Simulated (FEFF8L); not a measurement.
# NiPSe₃: extended fine structure at the Ni K edge at several temperatures

NiPSe₃ in the monoclinic space group C2/m; a = 6.160 Å, b = 10.677 Å, c = 6.932 Å and β = 107.2°. The EXAFS of the Ni atoms was computed with FEFF from the structure: scattering paths within 5.2 Å, amplitude factor 1. Left: the oscillations, weighted by k². Right: the size of their Fourier transform over k from 3 to 14.5 1/Å. The nearest neighbours are six Se at 2.50 Å, three Ni at 3.56 Å, six P at 3.73 Å and six Se at 4.46 Å.

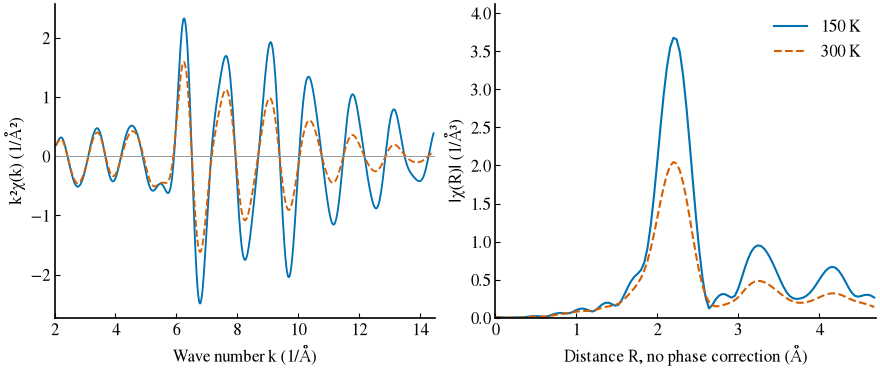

From 150 to 300 K the oscillations between 8 and 12 1/Å shrink to 50 % of their size, and the transform's peak at 2.21 Å, the highest at 150 K, to 56 %. The thermal motion of the atoms smears the distances, which damps the signal more the larger k is. Its size comes from a correlated Debye model with an assumed Debye temperature of 290 K, not from measured or computed vibrations. As all pairs share one Debye temperature, stiff bonds come out too soft and soft ones too stiff. The atoms keep the same mean places at all temperatures: expansion and changes of structure are left out. The cell comes from a calculation, not from diffraction.

Wall times of the underlying runs (FEFF8L, NiPSe3, core hole full), all on 1 thread of Arm Neoverse V2, shared host:

| run | wall time |
| --- | --- |
| EXAFS paths | 7.4 s |
| EXAFS from stored paths | 0.09 s |

Each time is that of one step. Some steps read the files of earlier runs, which need not all be listed here.
